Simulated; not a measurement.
# HfN: electron–phonon coupling and the meshes behind it

HfN, cubic, space group Fm3̄m (No. 225), a = 4.547 Å. Computed with PBE. λ is the coupling constant of electrons and phonons, and the mesh of the coupling is the one on which the scattering of electrons was summed.

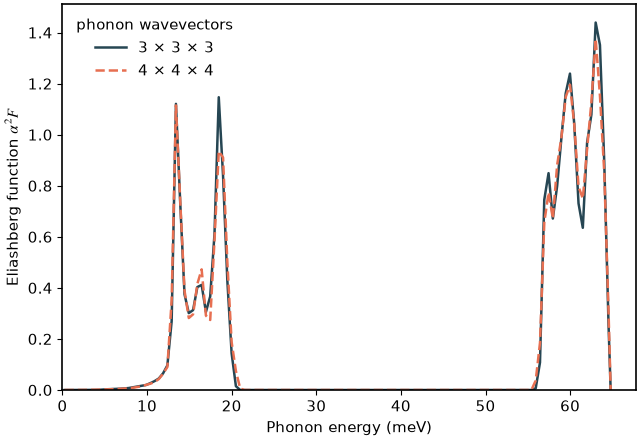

| phonon wavevectors | k-points | mesh of the coupling | λ | resistivity at 300 K (μΩ cm) |
| --- | --- | --- | --- | --- |
| 3 × 3 × 3 | 9 × 9 × 9 | 12 × 12 × 12 | 0.774 | 14.2 |
| 4 × 4 × 4 | 20 × 20 × 20 | 28 × 28 × 28 | 0.774 | 13.3 |

From the coarser to the finer set of meshes λ stays at 0.774, a change of 0.1 %. The meshes of electrons and phonons grow together, so the change belongs to both. How far the last value still is from that of endlessly fine meshes can't be read off these runs.

Spin–orbit coupling is left out; with Hf in the crystal it can change these values noticeably.

Wall times of the underlying runs (DFPT phonons and electron-phonon coupling, PBE, HfN, 2 atoms, cutoff 420 eV), all on 1 × NVIDIA GB200 (shared by up to 2 runs) with 16 threads of Arm Neoverse V2, shared host:

| k-mesh | q-mesh | dense mesh | wall time |
| --- | --- | --- | --- |
| 9×9×9 | 3×3×3 | 12×12×12 | 12 s |
| 20×20×20 | 4×4×4 | 28×28×28 | 54 s |
